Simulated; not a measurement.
# GaGeC (doublet): PBE, BLYP, r2SCAN, PBE0, B3LYP, wB97M-V, B2PLYP, RPA-PBE over vertical spin and charge gaps and displaced geometries, cc-pVDZ

How well do these functionals follow the top wave-function level for GaGeC (doublet) over vertical spin and charge gaps and displaced geometries?

The runs use an electronic-structure code, Gaussian basis; cc-pVDZ, all electrons in the functionals, frozen cores in the correlation of double hybrids and RPA.

To be run: PBE, BLYP, r2SCAN, PBE0, B3LYP, wB97M-V, B2PLYP, RPA-PBE, at charge 0, doublet; charge 0, quartet; charge 1, singlet; charge 1, triplet; displaced geometry v1; displaced geometry v2 (not every functional at every point).

40 further runs of the same task are left out: 2 for a known fault of the program, 26 that didn't finish, 12 set aside as unsound or not needed.

## 1. The geometry

The geometry is a PBE0/def2-TZVP stationary point (not a proven minimum). No spin-orbit coupling is included. The filled d shell of Ga, Ge may be among the frozen orbitals whatever the setting's name suggests; the logs give the count.

3 atoms, charge 0, spin multiplicity 2.

Atoms are counted from 1 here; the program's logs count them from 0.

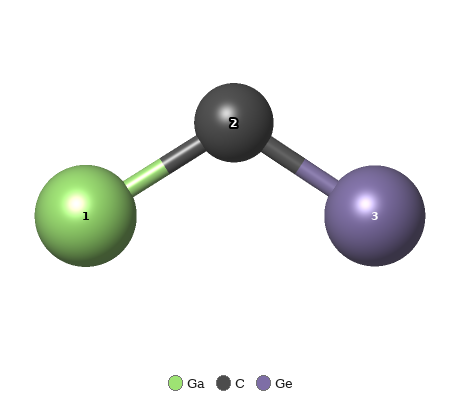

The geometry (gallium green, carbon dark grey, germanium purple); atoms are numbered from 1 in the order of the file.

No dispersion term is added; wB97M-V holds VV10 nonlocal correlation. B3LYP takes the VWN-RPA correlation.

The geometry shown and the zero of energy belong to the point charge 0, doublet. The yardstick, RCCSD(T), and other wave-function levels (R restricted, U unrestricted, valence and pair active spaces) come from earlier runs.

## 2. PBE, charge 0, doublet

in.yaml reads:

```yaml
crystal:
  periodic: [false, false, false]
  atoms:
    - {symbol: Ga, position_ang: [0.000000, 0.075565, -1.553992]}
    - {symbol: C, position_ang: [0.000000, -0.904934, 0.006112]}
    - {symbol: Ge, position_ang: [0.000000, 0.077096, 1.490577]}
basis:
  gaussian: {orbitals: cc-pVDZ}
magnetization: {spin_polarized: true, initial_magnetization: 1}
hamiltonian: {xc: {name: PBE}}
output: {orbitals: {seedname: orbitals}}
```

On the command line:

```bash
$ dft run in.yaml --threads 1 --pin off --events-out ev --progress --plain --max-ram 2393MiB
```

Standard output, cut to the lines that bear on the results:

```text
Functional definition: PBE
  name "PBE"
  cite "Perdew, Burke & Ernzerhof, Phys. Rev. Lett. 77, 3865 (1996) doi:10.1103/PhysRevLett.77.3865"
  parent pbe
[...]
783 factors; integrals over basis functions are off by at most 6.3e-4 eV
[...]
mean field -109910.73510426 eV, -4039.1450149094 hartree, gradient 5.1e-5 eV, S^2 0.754277; 7 other end points of the search recorded, 0 dependent functions left out
reference -109910.73513278 eV, -4039.1450159574 hartree; 35, 34 occupied and 33, 34 virtual orbitals, 783 factors
Total energy: -109910.73513278 eV, -4039.1450159574 hartree
```

It took 9.5 s on 1 thread of AMD EPYC, shared host.

From the report: ⟨S²⟩ of the determinant 0.754 (pure doublet: 0.75).

## 3. PBE, charge 0, quartet

in.yaml: that of step 2 with these lines changed.

```diff
@@ -8,3 +8,3 @@
   gaussian: {orbitals: cc-pVDZ}
-magnetization: {spin_polarized: true, initial_magnetization: 1}
+magnetization: {spin_polarized: true, initial_magnetization: 3}
 hamiltonian: {xc: {name: PBE}}
```

Launched as before.

Standard output, cut to the lines that bear on the results:

```text
Functional definition: PBE
  name "PBE"
  cite "Perdew, Burke & Ernzerhof, Phys. Rev. Lett. 77, 3865 (1996) doi:10.1103/PhysRevLett.77.3865"
  parent pbe
[...]
783 factors; integrals over basis functions are off by at most 6.3e-4 eV
[...]
mean field -109908.10535184 eV, -4039.0483732905 hartree, gradient 1.6e-6 eV, S^2 3.755756; 15 other end points of the search recorded, 0 dependent functions left out
reference -109908.10538343 eV, -4039.0483744513 hartree; 36, 33 occupied and 32, 35 virtual orbitals, 783 factors
Total energy: -109908.10538343 eV, -4039.0483744513 hartree
```

Wall time 33 s (1 thread of AMD EPYC, shared host).

From the report: ⟨S²⟩ of the determinant 3.756 (pure quartet: 3.75).

From charge 0, doublet: +253.7 kJ/mol.

## 4. PBE, displaced geometry v1

in.yaml reads:

```yaml
crystal:
  periodic: [false, false, false]
  atoms:
    - {symbol: Ga, position_ang: [-0.022112, 0.056509, -1.527824]}
    - {symbol: C, position_ang: [-0.022946, -0.940133, 0.021127]}
    - {symbol: Ge, position_ang: [0.025018, 0.101207, 1.462978]}
basis:
  gaussian: {orbitals: cc-pVDZ}
magnetization: {spin_polarized: true, initial_magnetization: 1}
hamiltonian: {xc: {name: PBE}}
output: {orbitals: {seedname: orbitals}}
```

Launched as before.

Standard output, cut to the lines that bear on the results:

```text
Functional definition: PBE
  name "PBE"
  cite "Perdew, Burke & Ernzerhof, Phys. Rev. Lett. 77, 3865 (1996) doi:10.1103/PhysRevLett.77.3865"
  parent pbe
[...]
783 factors; integrals over basis functions are off by at most 6.2e-4 eV
[...]
mean field -109910.72577481 eV, -4039.1446720587 hartree, gradient 6.1e-5 eV, S^2 0.754234; 7 other end points of the search recorded, 0 dependent functions left out
reference -109910.72580335 eV, -4039.1446731073 hartree; 35, 34 occupied and 33, 34 virtual orbitals, 783 factors
Total energy: -109910.72580335 eV, -4039.1446731073 hartree
```

Wall time 13 s (1 thread of AMD EPYC, shared host).

From the report: ⟨S²⟩ of the determinant 0.754 (pure doublet: 0.75).

From charge 0, doublet: +0.9 kJ/mol.

## 5. PBE, displaced geometry v2

in.yaml reads:

```yaml
crystal:
  periodic: [false, false, false]
  atoms:
    - {symbol: Ga, position_ang: [0.054355, 0.086230, -1.556500]}
    - {symbol: C, position_ang: [-0.110519, -0.885895, 0.015198]}
    - {symbol: Ge, position_ang: [-0.033899, 0.063711, 1.491483]}
basis:
  gaussian: {orbitals: cc-pVDZ}
magnetization: {spin_polarized: true, initial_magnetization: 1}
hamiltonian: {xc: {name: PBE}}
output: {orbitals: {seedname: orbitals}}
```

Launched as before.

Standard output, cut to the lines that bear on the results:

```text
Functional definition: PBE
  name "PBE"
  cite "Perdew, Burke & Ernzerhof, Phys. Rev. Lett. 77, 3865 (1996) doi:10.1103/PhysRevLett.77.3865"
  parent pbe
[...]
783 factors; integrals over basis functions are off by at most 6.2e-4 eV
[...]
mean field -109910.72128580 eV, -4039.1445070906 hartree, gradient 3.9e-5 eV, S^2 0.754428; 9 other end points of the search recorded, 0 dependent functions left out
reference -109910.72131432 eV, -4039.1445081386 hartree; 35, 34 occupied and 33, 34 virtual orbitals, 783 factors
Total energy: -109910.72131432 eV, -4039.1445081386 hartree
```

Wall time 11 s (1 thread of AMD EPYC, shared host).

From the report: ⟨S²⟩ of the determinant 0.754 (pure doublet: 0.75).

From charge 0, doublet: +1.3 kJ/mol.

## 6. BLYP, charge 0, doublet

in.yaml reads:

```yaml
crystal:
  periodic: [false, false, false]
  atoms:
    - {symbol: Ga, position_ang: [0.000000, 0.075565, -1.553992]}
    - {symbol: C, position_ang: [0.000000, -0.904934, 0.006112]}
    - {symbol: Ge, position_ang: [0.000000, 0.077096, 1.490577]}
basis:
  gaussian: {orbitals: cc-pVDZ}
magnetization: {spin_polarized: true, initial_magnetization: 1}
hamiltonian: {xc: {name: BLYP}}
```

Same command.

Standard output, cut to the lines that bear on the results:

```text
Functional definition: BLYP
  name "BLYP"
  cite "Becke, Phys. Rev. A 38, 3098 (1988) doi:10.1103/PhysRevA.38.3098"
  cite "Lee, Yang & Parr, Phys. Rev. B 37, 785 (1988) doi:10.1103/PhysRevB.37.785"
[...]
783 factors; integrals over basis functions are off by at most 6.3e-4 eV
[...]
mean field -109931.95194348 eV, -4039.9247193697 hartree, gradient 2.4e-5 eV, S^2 0.753329; 9 other end points of the search recorded, 0 dependent functions left out
reference -109931.95219422 eV, -4039.9247285843 hartree; 35, 34 occupied and 33, 34 virtual orbitals, 783 factors
Total energy: -109931.95219422 eV, -4039.9247285843 hartree
```

Run time: 14 s. Hardware: 1 thread of AMD EPYC, shared host.

From the report: ⟨S²⟩ of the determinant 0.753 (pure doublet: 0.75).

## 7. BLYP, charge 0, quartet

in.yaml: that of step 6 with these lines changed.

```diff
@@ -8,3 +8,3 @@
   gaussian: {orbitals: cc-pVDZ}
-magnetization: {spin_polarized: true, initial_magnetization: 1}
+magnetization: {spin_polarized: true, initial_magnetization: 3}
 hamiltonian: {xc: {name: BLYP}}
```

Launched as before.

Standard output, cut to the lines that bear on the results:

```text
Functional definition: BLYP
  name "BLYP"
  cite "Becke, Phys. Rev. A 38, 3098 (1988) doi:10.1103/PhysRevA.38.3098"
  cite "Lee, Yang & Parr, Phys. Rev. B 37, 785 (1988) doi:10.1103/PhysRevB.37.785"
[...]
783 factors; integrals over basis functions are off by at most 6.3e-4 eV
[...]
mean field -109929.26325897 eV, -4039.8259120364 hartree, gradient 2.5e-6 eV, S^2 3.755896; 15 other end points of the search recorded, 0 dependent functions left out
reference -109929.26351704 eV, -4039.8259215203 hartree; 36, 33 occupied and 32, 35 virtual orbitals, 783 factors
Total energy: -109929.26351704 eV, -4039.8259215203 hartree
```

It took 35 s on 1 thread of AMD EPYC, shared host.

From the report: ⟨S²⟩ of the determinant 3.756 (pure quartet: 3.75).

From charge 0, doublet: +259.4 kJ/mol.

## 8. r2SCAN, charge 0, doublet

in.yaml: that of step 7 with these lines changed.

```diff
@@ -8,3 +8,3 @@
   gaussian: {orbitals: cc-pVDZ}
-magnetization: {spin_polarized: true, initial_magnetization: 3}
-hamiltonian: {xc: {name: BLYP}}
+magnetization: {spin_polarized: true, initial_magnetization: 1}
+hamiltonian: {xc: {name: r2SCAN}}
```

The command is unchanged.

Standard output, cut to the lines that bear on the results:

```text
Functional definition: r2SCAN
  name "r2SCAN"
  cite "Furness, Kaplan, Ning, Perdew & Sun, J. Phys. Chem. Lett. 11, 8208 (2020) doi:10.1021/acs.jpclett.0c02405"
  cite "Furness, Kaplan, Ning, Perdew & Sun, J. Phys. Chem. Lett. 11, 9248 (2020) doi:10.1021/acs.jpclett.0c03077"
  parent r2scan
[...]
783 factors; integrals over basis functions are off by at most 6.3e-4 eV
[...]
mean field -109926.99606665 eV, -4039.7425942551 hartree, gradient 3.8e-5 eV, S^2 0.761414; 9 other end points of the search recorded, 0 dependent functions left out
reference -109926.99607868 eV, -4039.7425946972 hartree; 35, 34 occupied and 33, 34 virtual orbitals, 783 factors
Total energy: -109926.99607868 eV, -4039.7425946972 hartree
```

It took 29 s on 1 thread of AMD EPYC, shared host.

From the report: ⟨S²⟩ of the determinant 0.761 (pure doublet: 0.75).

## 9. r2SCAN, charge 0, quartet

in.yaml: that of step 8 with these lines changed.

```diff
@@ -8,3 +8,4 @@
   gaussian: {orbitals: cc-pVDZ}
-magnetization: {spin_polarized: true, initial_magnetization: 1}
+magnetization: {spin_polarized: true, initial_magnetization: 3}
 hamiltonian: {xc: {name: r2SCAN}}
+output: {forces: true}
```

The command is unchanged.

Standard output:

```text
Functional definition: r2SCAN
  name "r2SCAN"
  cite "Furness, Kaplan, Ning, Perdew & Sun, J. Phys. Chem. Lett. 11, 8208 (2020) doi:10.1021/acs.jpclett.0c02405"
  cite "Furness, Kaplan, Ning, Perdew & Sun, J. Phys. Chem. Lett. 11, 9248 (2020) doi:10.1021/acs.jpclett.0c03077"
  parent r2scan
  parameter k0 = 0.174
  parameter k1 = 0.065
  parameter a1 = 4.9479
  exchange = r2scan_x(k0 = k0, k1 = k1, a1 = a1)
  correlation = r2scan_c
783 factors; integrals over basis functions are off by at most 6.3e-4 eV
mean field evaluation 1: about -109911.3075 eV, gradient 4.7e1 eV
mean field evaluation 2: about -109842.9147 eV, gradient 8.0e1 eV
mean field evaluation 4: about -109922.5360 eV, gradient 1.3e1 eV
mean field evaluation 8: about -109924.4912 eV, gradient 5.0e-1 eV
mean field evaluation 16: about -109924.5034 eV, gradient 2.5e-3 eV
mean field evaluation 32: about -109922.5062 eV, gradient 9.3e0 eV
mean field evaluation 64: about -109923.6368 eV, gradient 5.7e0 eV
mean field evaluation 96: about -109924.4691 eV, gradient 2.1e-1 eV
mean field evaluation 128: about -109923.8262 eV, gradient 4.4e0 eV
mean field -109924.50338836 eV, -4039.6509900176 hartree, gradient 1.7e-6 eV, S^2 3.766301; 11 other end points of the search recorded, 0 dependent functions left out
the calculation of the forces begins
reference -109924.50340084 eV, -4039.6509904763 hartree; 36, 33 occupied and 32, 35 virtual orbitals, 783 factors
Total energy: -109924.50340084 eV, -4039.6509904763 hartree
Atom 0 at     0.000000     0.075565    -1.553992 Å, force    -0.000000     1.391964    -0.931923 eV/Å
Atom 1 at     0.000000    -0.904934     0.006112 Å, force     0.000000    -3.673426    -1.235924 eV/Å
Atom 2 at     0.000000     0.077096     1.490577 Å, force    -0.000000     2.281462     2.167847 eV/Å
Dipole moment:    -0.000000     0.039099    -0.385900 e Å
```

Wall time 86 s (1 thread of AMD EPYC, shared host).

From the report: ⟨S²⟩ of the determinant 3.766 (pure quartet: 3.75).

From charge 0, doublet: +240.5 kJ/mol.

## 10. r2SCAN, displaced geometry v1

in.yaml reads:

```yaml
crystal:
  periodic: [false, false, false]
  atoms:
    - {symbol: Ga, position_ang: [-0.022112, 0.056509, -1.527824]}
    - {symbol: C, position_ang: [-0.022946, -0.940133, 0.021127]}
    - {symbol: Ge, position_ang: [0.025018, 0.101207, 1.462978]}
basis:
  gaussian: {orbitals: cc-pVDZ}
magnetization: {spin_polarized: true, initial_magnetization: 1}
hamiltonian: {xc: {name: r2SCAN}}
output: {forces: true}
```

Same command.

Standard output:

```text
Functional definition: r2SCAN
  name "r2SCAN"
  cite "Furness, Kaplan, Ning, Perdew & Sun, J. Phys. Chem. Lett. 11, 8208 (2020) doi:10.1021/acs.jpclett.0c02405"
  cite "Furness, Kaplan, Ning, Perdew & Sun, J. Phys. Chem. Lett. 11, 9248 (2020) doi:10.1021/acs.jpclett.0c03077"
  parent r2scan
  parameter k0 = 0.174
  parameter k1 = 0.065
  parameter a1 = 4.9479
  exchange = r2scan_x(k0 = k0, k1 = k1, a1 = a1)
  correlation = r2scan_c
783 factors; integrals over basis functions are off by at most 6.2e-4 eV
mean field evaluation 1: about -109911.0228 eV, gradient 5.3e1 eV
mean field evaluation 2: about -109835.2247 eV, gradient 8.1e1 eV
mean field evaluation 4: about -109926.0210 eV, gradient 1.0e1 eV
mean field evaluation 8: about -109926.9880 eV, gradient 2.5e-1 eV
mean field evaluation 16: about -109926.9926 eV, gradient 1.0e-3 eV
mean field evaluation 32: about -109925.5815 eV, gradient 7.1e0 eV
mean field evaluation 64: about -109926.7054 eV, gradient 1.5e0 eV
mean field -109926.99255412 eV, -4039.7424651722 hartree, gradient 2.6e-5 eV, S^2 0.761500; 9 other end points of the search recorded, 0 dependent functions left out
the calculation of the forces begins
reference -109926.99256609 eV, -4039.7424656121 hartree; 35, 34 occupied and 33, 34 virtual orbitals, 783 factors
Total energy: -109926.99256609 eV, -4039.7424656121 hartree
Atom 0 at    -0.022112     0.056509    -1.527824 Å, force    -0.001586     0.013504    -0.124771 eV/Å
Atom 1 at    -0.022946    -0.940133     0.021127 Å, force    -0.006117    -0.147557    -0.160171 eV/Å
Atom 2 at     0.025018     0.101207     1.462978 Å, force     0.007703     0.134053     0.284942 eV/Å
Dipole moment:     0.005337     0.379049    -0.262895 e Å
```

It took 33 s on 1 thread of AMD EPYC, shared host.

From the report: ⟨S²⟩ of the determinant 0.761 (pure doublet: 0.75).

From charge 0, doublet: +0.3 kJ/mol.

## 11. r2SCAN, displaced geometry v2

in.yaml reads:

```yaml
crystal:
  periodic: [false, false, false]
  atoms:
    - {symbol: Ga, position_ang: [0.054355, 0.086230, -1.556500]}
    - {symbol: C, position_ang: [-0.110519, -0.885895, 0.015198]}
    - {symbol: Ge, position_ang: [-0.033899, 0.063711, 1.491483]}
basis:
  gaussian: {orbitals: cc-pVDZ}
magnetization: {spin_polarized: true, initial_magnetization: 1}
hamiltonian: {xc: {name: r2SCAN}}
```

Launched as before.

Standard output, cut to the lines that bear on the results:

```text
Functional definition: r2SCAN
  name "r2SCAN"
  cite "Furness, Kaplan, Ning, Perdew & Sun, J. Phys. Chem. Lett. 11, 8208 (2020) doi:10.1021/acs.jpclett.0c02405"
  cite "Furness, Kaplan, Ning, Perdew & Sun, J. Phys. Chem. Lett. 11, 9248 (2020) doi:10.1021/acs.jpclett.0c03077"
  parent r2scan
[...]
783 factors; integrals over basis functions are off by at most 6.2e-4 eV
[...]
mean field -109926.98461877 eV, -4039.7421735535 hartree, gradient 2.8e-5 eV, S^2 0.761985; 9 other end points of the search recorded, 0 dependent functions left out
reference -109926.98463080 eV, -4039.7421739955 hartree; 35, 34 occupied and 33, 34 virtual orbitals, 783 factors
Total energy: -109926.98463080 eV, -4039.7421739955 hartree
```

It took 30 s on 1 thread of AMD EPYC, shared host.

From the report: ⟨S²⟩ of the determinant 0.762 (pure doublet: 0.75).

From charge 0, doublet: +1.1 kJ/mol.

## 12. PBE0, charge 0, doublet

in.yaml reads:

```yaml
crystal:
  periodic: [false, false, false]
  atoms:
    - {symbol: Ga, position_ang: [0.000000, 0.075565, -1.553992]}
    - {symbol: C, position_ang: [0.000000, -0.904934, 0.006112]}
    - {symbol: Ge, position_ang: [0.000000, 0.077096, 1.490577]}
basis:
  gaussian: {orbitals: cc-pVDZ}
magnetization: {spin_polarized: true, initial_magnetization: 1}
hamiltonian: {xc: {name: PBE0}}
output: {orbitals: {seedname: orbitals}}
```

Same command.

Standard output, cut to the lines that bear on the results:

```text
Functional definition: PBE0
  name "PBE0"
  cite "Adamo & Barone, J. Chem. Phys. 110, 6158 (1999) doi:10.1063/1.478522"
  cite "Perdew, Burke & Ernzerhof, Phys. Rev. Lett. 77, 3865 (1996) doi:10.1103/PhysRevLett.77.3865"
  parent pbe
[...]
783 factors; integrals over basis functions are off by at most 6.3e-4 eV
[...]
mean field -109912.93417942 eV, -4039.2258294309 hartree, gradient 1.4e-5 eV, S^2 0.759174; 4 other end points of the search recorded, 0 dependent functions left out
reference -109912.93420098 eV, -4039.2258302235 hartree; 35, 34 occupied and 33, 34 virtual orbitals, 783 factors
Total energy: -109912.93420098 eV, -4039.2258302235 hartree
```

Wall time 11 s (1 thread of AMD EPYC, shared host).

From the report: ⟨S²⟩ of the determinant 0.759 (pure doublet: 0.75).

## 13. PBE0, charge 0, quartet

in.yaml: that of step 12 with these lines changed.

```diff
@@ -8,4 +8,4 @@
   gaussian: {orbitals: cc-pVDZ}
-magnetization: {spin_polarized: true, initial_magnetization: 1}
+magnetization: {spin_polarized: true, initial_magnetization: 3}
 hamiltonian: {xc: {name: PBE0}}
-output: {orbitals: {seedname: orbitals}}
+output: {forces: true, orbitals: {seedname: orbitals}}
```

Launched as before.

Standard output:

```text
Functional definition: PBE0
  name "PBE0"
  cite "Adamo & Barone, J. Chem. Phys. 110, 6158 (1999) doi:10.1063/1.478522"
  cite "Perdew, Burke & Ernzerhof, Phys. Rev. Lett. 77, 3865 (1996) doi:10.1103/PhysRevLett.77.3865"
  parent pbe
  parameter a = 0.25
  parameter kappa = 0.804
  parameter beta = 0.06672455060314922
  exchange = (1 - a)*pbe_x(kappa = kappa, mu = beta*pi^2/3) + a*exact_x
  correlation = pbe_c(beta = beta)
783 factors; integrals over basis functions are off by at most 6.3e-4 eV
mean field evaluation 1: about -109900.5402 eV, gradient 4.1e1 eV
mean field evaluation 2: about -109856.5961 eV, gradient 7.2e1 eV
mean field evaluation 4: about -109910.3175 eV, gradient 2.6e0 eV
mean field evaluation 8: about -109910.4164 eV, gradient 1.2e-1 eV
mean field evaluation 16: about -109910.4343 eV, gradient 1.8e-3 eV
mean field evaluation 32: about -109910.4343 eV, gradient 4.1e-5 eV
mean field evaluation 64: about -109910.4179 eV, gradient 9.6e-1 eV
mean field -109910.43434097 eV, -4039.1339620625 hartree, gradient 2.5e-6 eV, S^2 3.761896; 7 other end points of the search recorded, 0 dependent functions left out
the calculation of the forces begins
reference -109910.43436455 eV, -4039.1339629289 hartree; 36, 33 occupied and 32, 35 virtual orbitals, 783 factors
Total energy: -109910.43436455 eV, -4039.1339629289 hartree
Atom 0 at     0.000000     0.075565    -1.553992 Å, force     0.000000     1.330445    -1.008328 eV/Å
Atom 1 at     0.000000    -0.904934     0.006112 Å, force     0.000000    -3.595292    -1.308423 eV/Å
Atom 2 at     0.000000     0.077096     1.490577 Å, force     0.000000     2.264848     2.316751 eV/Å
Dipole moment:    -0.000000     0.073707    -0.420207 e Å
```

Run time: 27 s. Hardware: 1 thread of AMD EPYC, shared host.

From the report: ⟨S²⟩ of the determinant 3.762 (pure quartet: 3.75).

From charge 0, doublet: +241.2 kJ/mol.

## 14. PBE0, displaced geometry v1

in.yaml reads:

```yaml
crystal:
  periodic: [false, false, false]
  atoms:
    - {symbol: Ga, position_ang: [-0.022112, 0.056509, -1.527824]}
    - {symbol: C, position_ang: [-0.022946, -0.940133, 0.021127]}
    - {symbol: Ge, position_ang: [0.025018, 0.101207, 1.462978]}
basis:
  gaussian: {orbitals: cc-pVDZ}
magnetization: {spin_polarized: true, initial_magnetization: 1}
hamiltonian: {xc: {name: PBE0}}
output: {forces: true, orbitals: {seedname: orbitals}}
```

Launched as before.

Standard output:

```text
Functional definition: PBE0
  name "PBE0"
  cite "Adamo & Barone, J. Chem. Phys. 110, 6158 (1999) doi:10.1063/1.478522"
  cite "Perdew, Burke & Ernzerhof, Phys. Rev. Lett. 77, 3865 (1996) doi:10.1103/PhysRevLett.77.3865"
  parent pbe
  parameter a = 0.25
  parameter kappa = 0.804
  parameter beta = 0.06672455060314922
  exchange = (1 - a)*pbe_x(kappa = kappa, mu = beta*pi^2/3) + a*exact_x
  correlation = pbe_c(beta = beta)
783 factors; integrals over basis functions are off by at most 6.2e-4 eV
mean field evaluation 1: about -109900.2209 eV, gradient 4.8e1 eV
mean field evaluation 2: about -109848.0560 eV, gradient 7.7e1 eV
mean field evaluation 4: about -109912.5989 eV, gradient 6.0e0 eV
mean field evaluation 8: about -109912.9303 eV, gradient 1.8e-1 eV
mean field evaluation 16: about -109912.9320 eV, gradient 1.1e-3 eV
mean field evaluation 32: about -109912.3453 eV, gradient 4.1e0 eV
mean field -109912.93202266 eV, -4039.2257501716 hartree, gradient 3.5e-5 eV, S^2 0.758956; 2 other end points of the search recorded, 0 dependent functions left out
the calculation of the forces begins
reference -109912.93204424 eV, -4039.2257509646 hartree; 35, 34 occupied and 33, 34 virtual orbitals, 783 factors
Total energy: -109912.93204424 eV, -4039.2257509646 hartree
Atom 0 at    -0.022112     0.056509    -1.527824 Å, force    -0.001144     0.054673    -0.162289 eV/Å
Atom 1 at    -0.022946    -0.940133     0.021127 Å, force    -0.006847    -0.203442    -0.117698 eV/Å
Atom 2 at     0.025018     0.101207     1.462978 Å, force     0.007991     0.148769     0.279987 eV/Å
Dipole moment:     0.005249     0.384462    -0.277312 e Å
```

It took 11 s on 1 thread of AMD EPYC, shared host.

From the report: ⟨S²⟩ of the determinant 0.759 (pure doublet: 0.75).

From charge 0, doublet: +0.2 kJ/mol.

(Part 1 of 3 ends here.)
